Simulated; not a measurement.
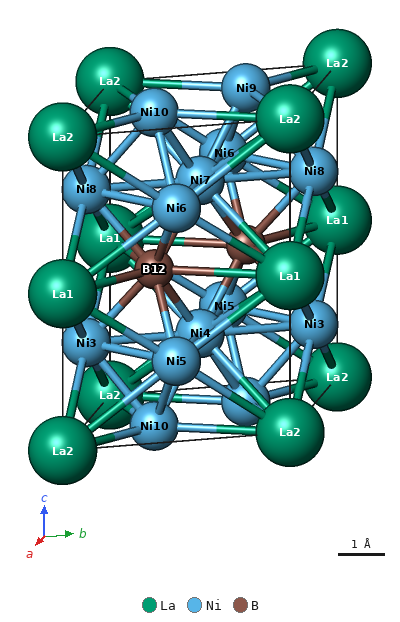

*The input geometry (ball-and-stick view of the cell of the calculation, seen slightly off an axis; atoms are numbered from 1 in the order of the input). An atom can appear more than once, as a periodic image.*

Single-point calculation, with input and output: LaNi4B (part 1 of 2)

LaNi4B (12 atoms in the cell), computed with DFT PBEsol, scalar-relativistic, plane waves, PAW, spin-polarised.

The structure derives from an entry of the Crystallography Open Database. Figures and captions count atoms from 1; the log counts them from 0 in places.

### The input
```yaml
crystal:
  lattice:
    - [5.24906682, 0.0, 0.0]
    - [-2.62453341, 4.54582521, 0.0]
    - [0.0, 0.0, 7.05900398]
  atoms:
    - { symbol: La, position: [0.0, 0.0, 0.5] }
    - { symbol: La, position: [0.0, 0.0, 0.0] }
    - { symbol: Ni, position: [0.5, 0.0, 0.256], spin: 0.8 }
    - { symbol: Ni, position: [0.5, 0.5, 0.256], spin: 0.8 }
    - { symbol: Ni, position: [0.0, 0.5, 0.256], spin: 0.8 }
    - { symbol: Ni, position: [0.0, 0.5, 0.744], spin: 0.8 }
    - { symbol: Ni, position: [0.5, 0.5, 0.744], spin: 0.8 }
    - { symbol: Ni, position: [0.5, 0.0, 0.744], spin: 0.8 }
    - { symbol: Ni, position: [0.3333333333, 0.6666666667, 0.0], spin: 0.8 }
    - { symbol: Ni, position: [0.6666666667, 0.3333333333, 0.0], spin: 0.8 }
    - { symbol: B, position: [0.3333333333, 0.6666666667, 0.5] }
    - { symbol: B, position: [0.6666666667, 0.3333333333, 0.5] }
basis:
  ecutwfc: 420
kpoints:
  mp_grid: { grid: [6, 6, 4] }
hamiltonian:
  xc: pbesol
scf:
  occupations: { method: gaussian, width: 0.1 }
  lower_state_search: "off"
output:
  forces: true
  stress: true
  eigenvalues: true
  populations: true
magnetization:
  spin_polarized: true
```

Command:
```bash
dft run input.yaml --threads 8 --pin off --max-ram 14336MiB --backend cpu --events-out ev --progress --plain --runs-dir out
```

### What the program printed
```
La: projections on atomic orbitals take those of the free atom [Kr 4d10] 4f0 5s2 5p6 5d1 6s2, of charge +0.00 (hamiltonian.pseudopotentials.projection_atoms); the dataset's partial waves leave at most 1.9e-5 of an orbital's norm unspanned inside its sphere
Engine: dft, aarch64-unknown-linux-gnu
Pseudopotentials: kind: paw
Pseudopotential: La, paw, valence charge 11, recommended cutoff 420 eV (normal), La.paw
Pseudopotential: Ni, paw, valence charge 18, recommended cutoff 420 eV (normal), Ni.paw
Pseudopotential: B, paw, valence charge 3, recommended cutoff 420 eV (normal), B.paw
Functional definition: PBEsol
  exchange = pbesol_x
  correlation = pbesol_c
Crystal: 12 atoms, lattice volume = 168.437 Å³
Basis set: ecut = 420 eV, 3305 PW (Γ), exchange–correlation on 72×72×96 points (8 copies of the dense FFT grid, shifted against one another)
Bands: 108, of which v1, the nominal top of the filled ones, is band 86 counted from 1 (85 counted from 0)
Symmetry: 24 space group operations
Space group: P6/mmm (ITA 191), of the structure as read, at distance tolerance 5.5e-5 Å
Magnetic group: BNS 191.233 (UNI 1463), of the structure as read, at distance tolerance 5.5e-5 Å
k-points: 21 of 144
Non-local potential: La, projectors of the file, l = 0: 3, l = 1: 2, l = 2: 2, l = 3: 3
Non-local potential: Ni, projectors of the file, l = 0: 3, l = 1: 2, l = 2: 3, l = 3: 1
Non-local potential: B, projectors of the file, l = 0: 2, l = 1: 2, l = 2: 1
PAW form: soft (Blöchl's): semilocal exchange-correlation on the pseudo side does not see the compensation charge
PAW frozen core: La, regenerated for the run's functional, and the local potential with it (the file was generated under x = pbe(κ = 0.804, μ = 0.2195149727645171), c = pbe(β = 0.06672455060314922))
PAW frozen core: Ni, regenerated for the run's functional, and the local potential with it (the file was generated under x = pbe(κ = 0.804, μ = 0.2195149727645171), c = pbe(β = 0.06672455060314922))
PAW frozen core: B, regenerated for the run's functional, and the local potential with it (the file was generated under x = pbe(κ = 0.804, μ = 0.2195149727645171), c = pbe(β = 0.06672455060314922))
PAW one-centre angular grid: La, 590 points (default); XC on 64 Gauss nodes
PAW one-centre angular grid: Ni, 590 points (default); XC on 64 Gauss nodes
PAW one-centre angular grid: B, 110 points (default); XC on 64 Gauss nodes
Initial density: superposition of atomic densities (chi_scale 0.1, normalization cell, long waves kept (reshape's long-wave potential 0.01 eV rms))
Starting moments: Σ|m| = 6.4 μB on 8 of 12 sites
Initial wavefunctions: pseudopotential atomic-orbital guess
Functional: x = pbesol(κ = 0.804, μ = 0.12345679012345678), c = pbesol(β = 0.046)
SCF iter   1: F=—  HF=-59070.908229 eV  |F-HF|=—  |Δ(HF+E_count)|=         —  Δρ=8.31e-2 (↑8.31e-2 ↓4.19e-2)  dr2=1.76e1  dr2_m=1.03e0  M=3.308 μB ∫|m|=4.221 μB  β_m=0.30  ethr=3.10e-3  ⟨swp⟩=5.2  Hψ=14547  notcnv=0
preconditioner: auto → Kerker (q_TF=auto, 2.738 Å⁻¹)  [metal: Δε(μ)=0.018 eV  Ē_g=5.752 eV  σ=0.100 eV  W_gap=0.10  n_scr=54 (ndim 8)  ℏωp=29.2 eV  f_vac=0.000  D(μ)=10.67/eV (n_scr^D=108)]
spin=Collinear: Kerker preconditioning applied to the charge; magnetization (m = ρ↑ − ρ↓) channel mixes plain (no charge-response kernel on spin).
SCF iter   2: F=—  HF=-59070.108590 eV  |F-HF|=—  |Δ(HF+E_count)|=   8.00e-1  Δρ=8.13e-2 (↑1.70e-2 ↓8.13e-2)  dr2=8.90e0  dr2_m=2.43e0  M=1.756 μB ∫|m|=2.621 μB  β_m=0.30  ethr=3.10e-3  ⟨swp⟩=3.3  Hψ=8510  notcnv=0  defer=559
SCF iter   3: F=—  HF=-59069.598380 eV  |F-HF|=—  |Δ(HF+E_count)|=   5.10e-1  Δρ=3.60e-2 (↑2.34e-2 ↓3.60e-2)  dr2=6.69e-1  dr2_m=1.24e0  M=1.688 μB ∫|m|=2.625 μB  β_m=0.30  ethr=3.10e-3  ⟨swp⟩=2.3  Hψ=6596  notcnv=0  defer=584
SCF iter   4: F=—  HF=-59069.781613 eV  |F-HF|=—  |Δ(HF+E_count)|=   1.83e-1  Δρ=2.89e-2 (↑1.94e-2 ↓2.89e-2)  dr2=5.04e-1  dr2_m=7.66e-1  M=1.570 μB ∫|m|=2.453 μB  β_m=0.30  ethr=3.89e-4  ⟨swp⟩=2.0  Hψ=5340  notcnv=0  defer=584
SCF iter   5: F=—  HF=-59069.938193 eV  |F-HF|=—  |Δ(HF+E_count)|=   1.57e-1  Δρ=2.43e-2 (↑1.89e-2 ↓2.43e-2)  dr2=1.95e-1  dr2_m=6.96e-1  M=1.177 μB ∫|m|=2.073 μB  β_m=0.30  ethr=2.93e-4  ⟨swp⟩=2.2  Hψ=7214  notcnv=0  defer=582
SCF iter   6: F=—  HF=-59069.963157 eV  |F-HF|=—  |Δ(HF+E_count)|=   2.50e-2  Δρ=2.12e-2 (↑1.42e-2 ↓2.12e-2)  dr2=1.20e-1  dr2_m=4.82e-1  M=1.029 μB ∫|m|=1.863 μB  β_m=0.30  ethr=1.13e-4  ⟨swp⟩=1.9  Hψ=6294  notcnv=0  defer=581
SCF iter   7: F=—  HF=-59069.979392 eV  |F-HF|=—  |Δ(HF+E_count)|=   1.62e-2  Δρ=1.70e-2 (↑1.70e-2 ↓1.06e-2)  dr2=7.23e-2  dr2_m=2.91e-1  M=0.977 μB ∫|m|=1.759 μB  β_m=0.30  ethr=6.95e-5  ⟨swp⟩=2.0  Hψ=6956  notcnv=0  defer=581
SCF iter   8: F=—  HF=-59069.997320 eV  |F-HF|=—  |Δ(HF+E_count)|=   1.79e-2  Δρ=1.41e-2 (↑1.41e-2 ↓1.11e-2)  dr2=1.25e-2  dr2_m=2.43e-1  M=0.806 μB ∫|m|=1.545 μB  β_m=0.30  ethr=4.20e-5  ⟨swp⟩=1.5  Hψ=4701  notcnv=0  defer=581
Mixer restart at iter 8: flushing history
spin-set hold released at iteration 8 (site moments contracting): the magnetisation degrees of freedom join the quasi-Newton model from the next iteration; the mixer history was flushed
SCF iter   9: F=—  HF=-59070.012619 eV  |F-HF|=—  |Δ(HF+E_count)|=   1.53e-2  Δρ=1.11e-2 (↑1.11e-2 ↓1.08e-2)  dr2=1.13e-3  dr2_m=1.85e-1  M=0.699 μB ∫|m|=1.378 μB  β_m=0.46  ethr=7.29e-6  ⟨swp⟩=1.7  Hψ=5114  notcnv=0  defer=581
SCF iter  10: F=—  HF=-59070.111756 eV  |F-HF|=—  |Δ(HF+E_count)|=   9.91e-2  Δρ=1.64e-2 (↑1.64e-2 ↓1.17e-2)  dr2=8.40e-1  dr2_m=5.29e-2  M=0.351 μB ∫|m|=0.796 μB  β_m=0.65  ethr=6.57e-7  ⟨swp⟩=3.4  Hψ=11082  notcnv=0  defer=581
SCF iter  11: F=—  HF=-59070.085817 eV  |F-HF|=—  |Δ(HF+E_count)|=   2.59e-2  Δρ=1.04e-2 (↑1.04e-2 ↓8.89e-3)  dr2=5.23e-1  dr2_m=1.50e-3  M=0.099 μB ∫|m|=0.265 μB  β_m=0.44  ethr=6.57e-7  ⟨swp⟩=3.3  Hψ=12327  notcnv=0  defer=581
SCF iter  12: F=—  HF=-59070.059547 eV  |F-HF|=—  |Δ(HF+E_count)|=   2.63e-2  Δρ=2.41e-3 (↑2.39e-3 ↓2.41e-3)  dr2=1.95e-2  dr2_m=2.86e-3  M=0.060 μB ∫|m|=0.220 μB  β_m=0.55  ethr=6.57e-7  ⟨swp⟩=3.0  Hψ=10032  notcnv=0  defer=581
SCF iter  13: F=—  HF=-59070.059966 eV  |F-HF|=—  |Δ(HF+E_count)|=   4.19e-4  Δρ=1.78e-3 (↑1.10e-3 ↓1.78e-3)  dr2=6.47e-3  dr2_m=1.54e-3  M=0.058 μB ∫|m|=0.169 μB  β_m=0.77  ethr=6.57e-7  ⟨swp⟩=2.0  Hψ=6184  notcnv=0  defer=581
SCF iter  14: F=—  HF=-59070.060471 eV  |F-HF|=—  |Δ(HF+E_count)|=   5.05e-4  Δρ=8.32e-4 (↑8.32e-4 ↓5.95e-4)  dr2=2.24e-3  dr2_m=1.64e-4  M=0.018 μB ∫|m|=0.032 μB  β_m=0.89  ethr=6.57e-7  ⟨swp⟩=2.0  Hψ=6947  notcnv=0  defer=581
SCF iter  15: F=—  HF=-59070.060472 eV  |F-HF|=—  |Δ(HF+E_count)|=   5.38e-7  Δρ=4.85e-4 (↑3.86e-4 ↓4.85e-4)  dr2=8.69e-4  dr2_m=2.20e-5  M=-0.001 μB ∫|m|=0.009 μB  β_m=0.73  ethr=6.57e-7  ⟨swp⟩=1.5  Hψ=4852  notcnv=0  defer=581
SCF iter  16: F=—  HF=-59070.060363 eV  |F-HF|=—  |Δ(HF+E_count)|=   1.08e-4  Δρ=6.89e-5 (↑4.77e-5 ↓6.89e-5)  dr2=5.64e-6  dr2_m=4.26e-6  M=-0.003 μB ∫|m|=0.011 μB  β_m=0.86  ethr=5.05e-7  ⟨swp⟩=2.0  Hψ=6335  notcnv=0  defer=581
SCF iter  17: F=—  HF=-59070.060364 eV  |F-HF|=—  |Δ(HF+E_count)|=   2.58e-7  Δρ=1.85e-5 (↑1.85e-5 ↓1.43e-5)  dr2=2.45e-7  dr2_m=3.13e-7  M=-0.001 μB ∫|m|=0.004 μB  β_m=0.89  ethr=3.28e-9  ⟨swp⟩=2.3  Hψ=7666  notcnv=0  defer=580
SCF iter  18: F=—  HF=-59070.060364 eV  |F-HF|=—  |Δ(HF+E_count)|=   2.63e-7  Δρ=1.03e-5 (↑1.03e-5 ↓7.60e-6)  dr2=3.78e-7  dr2_m=2.50e-8  M=-0.000 μB ∫|m|=0.001 μB  β_m=0.93  ethr=5.81e-11  ⟨swp⟩=9.9  Hψ=21066  notcnv=0
iter 19 did not close the SCF: its close was put off for a magnetic moment that had not settled (scf_convergence_deferred on its scf_iter line)
SCF iter  19: F=-59070.060364 eV  HF=-59070.060364 eV  |F-HF|=2.67e-8  |Δ(HF+E_count)|=   4.39e-9  Δρ=2.30e-6 (↑2.09e-6 ↓2.30e-6)  dr2=2.61e-8  dr2_m=4.84e-10  M=-0.000 μB ∫|m|=0.000 μB  β_m=0.93  ethr=5.81e-11  ⟨swp⟩=2.4  Hψ=13151  notcnv=0
SCF iter  20: F=-59070.060364 eV  HF=-59070.060364 eV  |F-HF|=9.48e-9  |Δ(HF+E_count)|=  1.67e-10  Δρ=1.37e-6 (↑1.37e-6 ↓1.29e-6)  dr2=9.65e-9  dr2_m=9.29e-12  M=0.000 μB ∫|m|=0.000 μB  ethr=1.52e-11  ⟨swp⟩=2.1  Hψ=12082  notcnv=0
WARN: the starting moments were not kept: the SCF closed with an absolute magnetisation of 1.0e-5 μB, where they sum to 6.4 μB in size (8 sites). That is at most 0.1 of that sum. Measured as dr2_m measures the in/out step, that magnetisation stands 1.0e-11 eV from none, at or under the dr2_threshold of 1.0e-7 eV: it is no larger than a step whose dr2_m would equal this threshold. The system may hold no moment; this SCF shows only that its start led to no more than that. To try another start: raise the starting moments (crystal.atoms[].spin, magnetization.per_species, magnetization.initial_magnetization, or on a non-collinear deck that types none of these the spinor_matrix: blocks that start its atoms; where the total moment is fixed, keep their sum and leave initial_magnetization as it is; typed ones take the place of any that the run laid by itself, positive ones on a crystal's lanthanoids without a Hubbard term where scf.initial_density.shell_occupations: [] is typed) or, if the notice of its spin-set hold's release reads "site moments contracting" or "site moments show no strong build", lengthen the hold (scf.mixing.spin_hold: { on: { confirm: 4 } }). Each may lead to a state that holds a moment. A second SCF, from the converged charge density, with the starting moments and any scf.initial_density.shell_occupations laid on it anew, would have followed, and was not run: the deck does not ask for one (magnetization.retry_lost_moments is false, the default). To let it run, set magnetization.retry_lost_moments: true and run the deck again, where that key's refused combinations let it; where memory then withholds it, that run's warning says so.
SCF 1 converged in 20 iterations: F = -59070.060364 eV  dr2 = 9.65e-9
  greatest PAW one-centre occupation: 1.001 electrons in one spin orbital (limit 2), on the Ni atom at site 9 (counted from 0), in its partial waves of l = 1
```

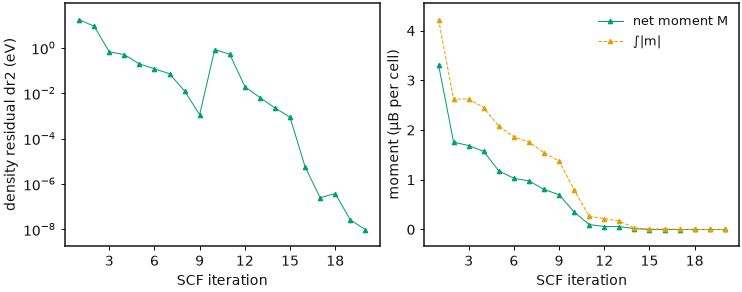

*Convergence of the self-consistent field: density residual dr2 and magnetic moment against the SCF iteration.*

The residual comes down, with one marked jump up, by a factor of about 700, at step 10. The net moment goes from 3.3 to 0.0 μB per cell, and ∫|m| falls to zero.

```
SCF converged after 20 iterations
Magnetization: 0.0000 μB (86.0000 up, 86.0000 down)
Absolute magnetization: 0.0000 μB (∫|ρ↑−ρ↓|, with the PAW one-centre terms)
Spin contamination: 0.0000 ħ² per cell (⟨S²⟩ above its minimum at these occupations)
Per-site moments (μB) at R_I (Å): [(4.145576773142987e-7, 1.2501019330637748), (3.7092322542694287e-7, 1.2501019330637748), (-7.161439529442159e-7, 0.9462996224627395), (-7.161439532735282e-7, 0.9462996224627395), (-7.161439531395109e-7, 0.9462996224627395), (-7.161439531609911e-7, 0.9462996224627395), (-7.161439531994871e-7, 0.9462996224627396), (-7.161439529709138e-7, 0.9462996224627395), (-6.25909053703118e-8, 0.9728082126491774), (-6.259090544724213e-8, 0.9728082126491774), (8.396623802565266e-7, 0.9462996224627395), (8.396623802299096e-7, 0.9462996224627395)]
Free energy (F): -59070.060364 eV
Harris-Foulkes:  -59070.060364 eV  (|F-HF|=9.48e-9)
Internal energy: -59070.019917 eV  (E = F + TS)
E sigma→0 (E₀):  -59070.040140 eV
Entropy (-TS):   -0.040447 eV (-3.371 meV/atom)
Fermi energy:    14.773947 eV
--- Per-component energies (eV) ---
  E_band       = -2666.630321
  E_kinetic    = 2731.413334
  E_local      = -37022.991159  (includes V_loc(G=0)·N_el)
  E_nonlocal   = 5315.028714
  E_hartree    = 15942.557796
  E_xc         = -1010.760173
  E_vxc        = -1237.865010  (∫ρ·V_xc dr)
  E_paw        = -23574.953199  (= ΣΔE_a)
  E_vpaw       = -4337.335907  (= ΣTr[D̂ρ^β])
  E_aug_tail   = 0.004000  (compensation charges beyond the density's cutoff)
  E_ewald      = -21452.265982
  E_core_change = 1.946752  (= ΣΔE_core)
  E_smearing   = -0.040447  (= −TS)
  E_closure    = -0.000000  (closes the sum)
  Σ components = -59070.060364   (vs F -59070.060364, Δ=0.00e0)
--- Forces (eV/Å), atoms counted from 1 ---
  atom   1  La     0.00000000    -0.00000000     0.00000000
  atom   2  La     0.00000000     0.00000000     0.00000000
  atom   3  Ni     0.00000000     0.00000000     2.11978243
  atom   4  Ni     0.00000000     0.00000000     2.11978243
  atom   5  Ni     0.00000000     0.00000000     2.11978243
  atom   6  Ni     0.00000000     0.00000000    -2.11978243
  atom   7  Ni     0.00000000     0.00000000    -2.11978243
  atom   8  Ni     0.00000000     0.00000000    -2.11978243
  atom   9  Ni     0.00000000     0.00000000     0.00000000
  atom  10  Ni    -0.00000000    -0.00000000     0.00000000
  atom  11  B     -0.00000000     0.00000000     0.00000000
  atom  12  B     -0.00000000    -0.00000000     0.00000000
  max |Σ_I F_I| component: 9.25e-17 eV/Å
```

Cost: the PBEsol single point behind this (12 atoms in its input) took 17 s of wall time on 8 threads of Arm Neoverse V1, with a peak memory of 1.4 GiB. The host was shared, and the program was a development build.
